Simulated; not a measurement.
# C₃H₁₂GaN: one molecule under many settings, part 2 of 2

Gaussian basis; the settings change from run to run. The steps go on from the part before.

### Step 6. RPA/6-31G

This run has unrestricted orbitals, relativity set to none, high accuracy.

File in.yaml:

```yaml
crystal:
  periodic: [false, false, false]
  atoms:
    - {symbol: C, position_ang: [-0.397378, 0.308881, -1.432775]}
    - {symbol: N, position_ang: [0.102843, -0.048375, -0.105165]}
    - {symbol: C, position_ang: [1.381579, 0.614510, 0.151403]}
    - {symbol: C, position_ang: [0.250952, -1.499425, 0.008550]}
    - {symbol: Ga, position_ang: [-1.313789, 0.610451, 1.358702]}
    - {symbol: H, position_ang: [-0.529308, 1.389395, -1.489996]}
    - {symbol: H, position_ang: [0.302971, -0.013249, -2.213496]}
    - {symbol: H, position_ang: [-1.363420, -0.169238, -1.595156]}
    - {symbol: H, position_ang: [1.724661, 0.361000, 1.154507]}
    - {symbol: H, position_ang: [1.246644, 1.694534, 0.091851]}
    - {symbol: H, position_ang: [2.136971, 0.302110, -0.580433]}
    - {symbol: H, position_ang: [0.595459, -1.749529, 1.012025]}
    - {symbol: H, position_ang: [0.971732, -1.877110, -0.727402]}
    - {symbol: H, position_ang: [-0.715888, -1.974984, -0.156557]}
    - {symbol: H, position_ang: [-1.290762, 2.160545, 1.031434]}
    - {symbol: H, position_ang: [-2.566458, -0.228861, 0.872090]}
    - {symbol: H, position_ang: [-0.556006, 0.119047, 2.660517]}
basis:
  gaussian: {orbitals: 6-31G}
magnetization: {spin_polarized: true, initial_magnetization: 0}
hamiltonian: {xc: {name: HF}, pseudopotentials: {relativity: none}}
correlation: {method: rpa}
accuracy: high
```

On the command line:

```
$ dft run in.yaml --threads 4 --pin off --events-out ev --progress --plain --max-ram 11315MiB
```

What it wrote:

```text
Functional definition: HF
  name "HF"
  cite "Fock, Z. Phys. 61, 126 (1930) doi:10.1007/BF01340294"
  parent pbe
  exchange = exact_x
  correlation = 0
2289 factors; integrals over basis functions are off by at most 2.2e-8 eV
mean field evaluation 1: about -57083.5499 eV, gradient 1.6e1 eV
mean field evaluation 2: about -57083.7244 eV, gradient 1.6e1 eV
mean field evaluation 4: about -57085.5405 eV, gradient 2.0e0 eV
mean field evaluation 8: about -57085.5541 eV, gradient 4.9e-4 eV
mean field -57085.55405551 eV, -2097.8554175617 hartree, gradient 3.1e-8 eV, S^2 0.000000; 0 other end points of the search recorded, 0 dependent functions left out
13 core orbitals not correlated: weight in the atoms' cores, before any rotation towards them, 1.000 or more for the frozen orbitals, at most 0.000 for the correlated occupied ones
reference -57085.55405551 eV, -2097.8554175617 hartree; 21, 21 occupied and 55, 55 virtual orbitals, 2289 factors
Total energy: -57104.13570122 eV, -2098.5382804463 hartree
```

Wall time 4 s (4 threads of Arm Neoverse V1, shared host); peak memory 0.5 GiB.

⟨S²⟩ 0.000.

### Step 7. LC-wPBE/cc-pVDZ

Options: relativity set to scalar, the search for lower states set to light.

in.yaml: that of step 6 with these lines changed.

```diff
@@ -21,6 +21,4 @@
 basis:
-  gaussian: {orbitals: 6-31G}
-magnetization: {spin_polarized: true, initial_magnetization: 0}
-hamiltonian: {xc: {name: HF}, pseudopotentials: {relativity: none}}
-correlation: {method: rpa}
-accuracy: high
+  gaussian: {orbitals: cc-pVDZ}
+hamiltonian: {xc: {name: LC-wPBE}, pseudopotentials: {relativity: scalar}}
+scf: {lower_state_search: light}
```

Same command.

What it wrote, cut to the lines that bear on the results:

```text
Functional definition: LC-wPBE
  name "LC-wPBE"
  cite "Vydrov & Scuseria, J. Chem. Phys. 125, 234109 (2006) doi:10.1063/1.2409292"
  cite "Heyd & Scuseria, J. Chem. Phys. 120, 7274 (2004) doi:10.1063/1.1668634"
  cite "Ernzerhof & Perdew, J. Chem. Phys. 109, 3313 (1998) doi:10.1063/1.476928"
  cite "Perdew, Burke & Ernzerhof, Phys. Rev. Lett. 77, 3865 (1996) doi:10.1103/PhysRevLett.77.3865"
  parent pbe
[...]
1812 factors; their error is unknown
606 factors; integrals over basis functions are off by at most 1.4e-5 eV
[...]
mean field -57575.39936115 eV, -2115.8569005149 hartree, gradient 2.6e-5 eV, S^2 0.000000; 0 other end points of the search recorded, 0 dependent functions left out
reference -57575.39936116 eV, -2115.8569005152 hartree; 34, 34 occupied and 109, 109 virtual orbitals, 1812 factors
Total energy: -57575.39936116 eV, -2115.8569005152 hartree
Relativity: scalar
```

Run time: 2.3 s. Hardware: 4 threads of Arm Neoverse V1, shared host; peak memory 0.33 GiB.

### Step 8. r2SCAN/cc-pVTZ

Options: D4 dispersion.

in.yaml: that of step 7 with these lines changed.

```diff
@@ -21,4 +21,4 @@
 basis:
-  gaussian: {orbitals: cc-pVDZ}
-hamiltonian: {xc: {name: LC-wPBE}, pseudopotentials: {relativity: scalar}}
-scf: {lower_state_search: light}
+  gaussian: {orbitals: cc-pVTZ}
+hamiltonian: {xc: {name: r2SCAN}, dispersion: d4}
+output: {forces: true}
```

The command is unchanged.

What it wrote, cut to the lines that bear on the results:

```text
Functional definition: r2SCAN
  name "r2SCAN"
  cite "Furness, Kaplan, Ning, Perdew & Sun, J. Phys. Chem. Lett. 11, 8208 (2020) doi:10.1021/acs.jpclett.0c02405"
  cite "Furness, Kaplan, Ning, Perdew & Sun, J. Phys. Chem. Lett. 11, 9248 (2020) doi:10.1021/acs.jpclett.0c03077"
  parent r2scan
[...]
1750 factors; their error is unknown
[...]
mean field -57174.06263215 eV, -2101.1080477600 hartree, gradient 4.4e-5 eV, S^2 0.000000; 0 other end points of the search recorded, 0 dependent functions left out
[...]
reference -57174.06264752 eV, -2101.1080483248 hartree; 34, 34 occupied and 297, 297 virtual orbitals, 1750 factors
Total energy: -57174.16814109 eV, -2101.1119251418 hartree
Atom 0 at    -0.397378     0.308881    -1.432775 Å, force    -0.119905     0.081680    -0.260240 eV/Å
Atom 1 at     0.102843    -0.048375    -0.105165 Å, force    -0.190002     0.088477     0.196202 eV/Å
[...]
Atom 7 at    -1.363420    -0.169238    -1.595156 Å, force     0.022289     0.004601     0.011590 eV/Å
Atom 8 at     1.724661     0.361000     1.154507 Å, force    -0.014314    -0.001612    -0.021054 eV/Å
Atom 9 at     1.246644     1.694534     0.091851 Å, force    -0.006113    -0.024620    -0.002769 eV/Å
Atom 10 at     2.136971     0.302110    -0.580433 Å, force    -0.006543    -0.006300    -0.004970 eV/Å
Atom 11 at     0.595459    -1.749529     1.012025 Å, force    -0.005370     0.015004    -0.019899 eV/Å
Atom 12 at     0.971732    -1.877110    -0.727402 Å, force     0.001844     0.009470    -0.003922 eV/Å
Atom 13 at    -0.715888    -1.974984    -0.156557 Å, force     0.017178     0.018885     0.000257 eV/Å
Atom 14 at    -1.290762     2.160545     1.031434 Å, force    -0.002722    -0.130279     0.028562 eV/Å
Atom 15 at    -2.566458    -0.228861     0.872090 Å, force     0.104578     0.071243     0.041919 eV/Å
Atom 16 at    -0.556006     0.119047     2.660517 Å, force    -0.064910     0.041809    -0.108681 eV/Å
Dipole moment:     0.650451    -0.302475    -0.672200 e Å
```

It took 9 s on 4 threads of Arm Neoverse V1, shared host; peak memory 0.6 GiB.

Largest force 0.298 eV/Å, dipole 4.72 D.

### Step 9. B2GP-PLYP/6-31G

This run has atoms shaken by 0.15 Å.

File in.yaml:

```yaml
crystal:
  periodic: [false, false, false]
  atoms:
    - {symbol: C, position_ang: [-0.633354, 0.366089, -1.351693]}
    - {symbol: N, position_ang: [0.116158, -0.049069, -0.038615]}
    - {symbol: C, position_ang: [1.133682, 0.526339, 0.123977]}
    - {symbol: C, position_ang: [0.132251, -1.536577, 0.046399]}
    - {symbol: Ga, position_ang: [-1.263121, 0.480537, 1.732668]}
    - {symbol: H, position_ang: [-0.664874, 1.395537, -1.445122]}
    - {symbol: H, position_ang: [0.183212, 0.000712, -2.121070]}
    - {symbol: H, position_ang: [-1.427537, -0.002207, -1.512454]}
    - {symbol: H, position_ang: [1.744435, 0.728767, 0.874604]}
    - {symbol: H, position_ang: [1.202910, 1.631004, 0.157517]}
    - {symbol: H, position_ang: [2.030289, 0.166508, -0.376811]}
    - {symbol: H, position_ang: [0.455604, -1.688404, 0.791756]}
    - {symbol: H, position_ang: [0.966706, -2.021642, -0.614711]}
    - {symbol: H, position_ang: [-0.767119, -2.134481, -0.137003]}
    - {symbol: H, position_ang: [-1.134398, 2.172681, 1.098041]}
    - {symbol: H, position_ang: [-2.474815, 0.000540, 1.094900]}
    - {symbol: H, position_ang: [-0.531446, 0.428024, 2.548389]}
basis:
  gaussian: {orbitals: 6-31G}
hamiltonian: {xc: {name: B2GP-PLYP}}
```

The command is unchanged.

What it wrote, cut to the lines that bear on the results:

```text
Functional definition: B2GP-PLYP
  name "B2GP-PLYP"
  cite "Karton, Tarnopolsky, Lamère, Schatz & Martin, J. Phys. Chem. A 112, 12868 (2008) doi:10.1021/jp801805p"
  cite "Becke, Phys. Rev. A 38, 3098 (1988) doi:10.1103/PhysRevA.38.3098"
  cite "Lee, Yang & Parr, Phys. Rev. B 37, 785 (1988) doi:10.1103/PhysRevB.37.785"
[...]
1147 factors; integrals over basis functions are off by at most 6.1e-4 eV
[...]
mean field -57121.34336200 eV, -2099.1706503162 hartree, gradient 3.2e-6 eV, S^2 0.000000; 0 other end points of the search recorded, 0 dependent functions left out
13 core orbitals not correlated: weight in the atoms' cores, before any rotation towards them, 1.000 or more for the frozen orbitals, at most 0.000 for the correlated occupied ones
reference -57121.34349412 eV, -2099.1706551717 hartree; 21, 21 occupied and 55, 55 virtual orbitals, 1147 factors
second order -19.21684946 eV of doubles, -0.00000000 eV of singles
Total energy: -57128.26155993 eV, -2099.4248894008 hartree
```

Run time: 2.3 s. Hardware: 4 threads of Arm Neoverse V1, shared host.

### Step 10. rPW86-PBE/def2-TZVPP

Set apart from the defaults: multiplicity 3, atoms shaken by 0.08 Å, density fitting with def2-universal-jkfit, a grid of angular degree 23, D4 dispersion, high accuracy.

File in.yaml:

```yaml
crystal:
  periodic: [false, false, false]
  atoms:
    - {symbol: C, position_ang: [-0.515959, 0.207584, -1.438118]}
    - {symbol: N, position_ang: [0.079712, -0.025100, -0.195567]}
    - {symbol: C, position_ang: [1.238197, 0.711566, 0.028901]}
    - {symbol: C, position_ang: [0.233847, -1.277981, 0.013964]}
    - {symbol: Ga, position_ang: [-1.242111, 0.556426, 1.377358]}
    - {symbol: H, position_ang: [-0.432618, 1.235653, -1.478582]}
    - {symbol: H, position_ang: [0.303138, 0.021817, -2.199397]}
    - {symbol: H, position_ang: [-1.418809, -0.158843, -1.601764]}
    - {symbol: H, position_ang: [1.453565, 0.360556, 1.222663]}
    - {symbol: H, position_ang: [1.153534, 1.840370, 0.105346]}
    - {symbol: H, position_ang: [2.007365, 0.359970, -0.577768]}
    - {symbol: H, position_ang: [0.484135, -1.704596, 1.049054]}
    - {symbol: H, position_ang: [1.028626, -1.950436, -0.809250]}
    - {symbol: H, position_ang: [-0.896378, -2.047329, -0.165300]}
    - {symbol: H, position_ang: [-1.378954, 2.087866, 0.998573]}
    - {symbol: H, position_ang: [-2.603654, -0.272503, 0.765558]}
    - {symbol: H, position_ang: [-0.426151, 0.073945, 2.733767]}
basis:
  gaussian: {orbitals: def2-TZVPP, fitting: {mean_field: def2-universal-jkfit}, final_grid: {core_spheres: 8, valence_spheres: 7, degree: 23}}
magnetization: {spin_polarized: true, initial_magnetization: 2}
hamiltonian: {xc: {name: rPW86-PBE}, dispersion: d4}
accuracy: high
```

Same command.

What it wrote, cut to the lines that bear on the results:

```text
Functional definition: rPW86-PBE
  name "rPW86-PBE"
  cite "Murray, Lee & Langreth, J. Chem. Theory Comput. 5, 2754 (2009) doi:10.1021/ct900365q"
  cite "Perdew, Burke & Ernzerhof, Phys. Rev. Lett. 77, 3865 (1996) doi:10.1103/PhysRevLett.77.3865"
  parent pbe
[...]
784 factors; integrals over basis functions are off by at most 1.1e0 eV
[...]
mean field -57199.96750030 eV, -2102.0600341054 hartree, gradient 4.4e-8 eV, S^2 2.006399; 8 other end points of the search recorded, 0 dependent functions left out
reference -57199.96751708 eV, -2102.0600347223 hartree; 35, 33 occupied and 305, 307 virtual orbitals, 784 factors
Total energy: -57200.45304121 eV, -2102.0778774048 hartree
```

Wall time 38 s (4 threads of Arm Neoverse V1, shared host); peak memory 1.1 GiB.

⟨S²⟩ 2.006.

### Step 11. All runs side by side

```
               level  charge  multiplicity  geometry  functions  energy (eV)   time
  r2SCAN50/def2-TZVP       0             1   relaxed        244   -57171.023  9.5 s
      B2PLYP/cc-pVTZ       0             1   relaxed        331   -57162.295   34 s
        B97/def2-SVP       1             2    shaken        148   -57132.605    8 s
       r2SCAN/STO-3G       0             1   relaxed         50   -56902.038   13 s
           RPA/6-31G       0             1   relaxed         89   -57104.136    4 s
     LC-wPBE/cc-pVDZ       0             1   relaxed        143   -57575.399  2.3 s
      r2SCAN/cc-pVTZ       0             1   relaxed        331   -57174.168    9 s
     B2GP-PLYP/6-31G       0             1    shaken         89   -57128.262  2.3 s
rPW86-PBE/def2-TZVPP       0             3    shaken        340   -57200.453   38 s
```

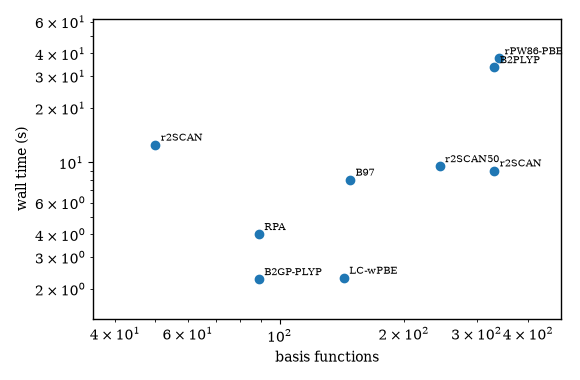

Wall time against the number of basis functions (shared host).

### Step 12. Outcome

The summary covers parts 1 to 2.

| quantity | value |
| --- | --- |
| runs | 9 |
| quickest | B2GP-PLYP/6-31G, 2.3 s |
| slowest | rPW86-PBE/def2-TZVPP, 38 s |
| spread of total energies, same state and geometry | 673.4 eV |
| dipole, same state and geometry | 4.72 to 6.24 D |

What this shows: rPW86-PBE/def2-TZVPP took 17 times as long as B2GP-PLYP/6-31G. The jobs differ in tasks and options as well as level. Total energies at one charge and spin differ by 673 eV between levels, so only differences within one level mean anything. Some of these runs are scalar-relativistic and others not, which shifts the totals of all-electron atoms past neon by several eV an atom and more; core potentials, where a basis has them, take the core out of the total altogether. At the PBE0-D4/def2-TZVP geometry and in the same state, the sound runs without point charges leave forces up to 4.38 eV/Å (r2SCAN/STO-3G). At that geometry and state the dipole changes by 32 % between the lowest and highest value.
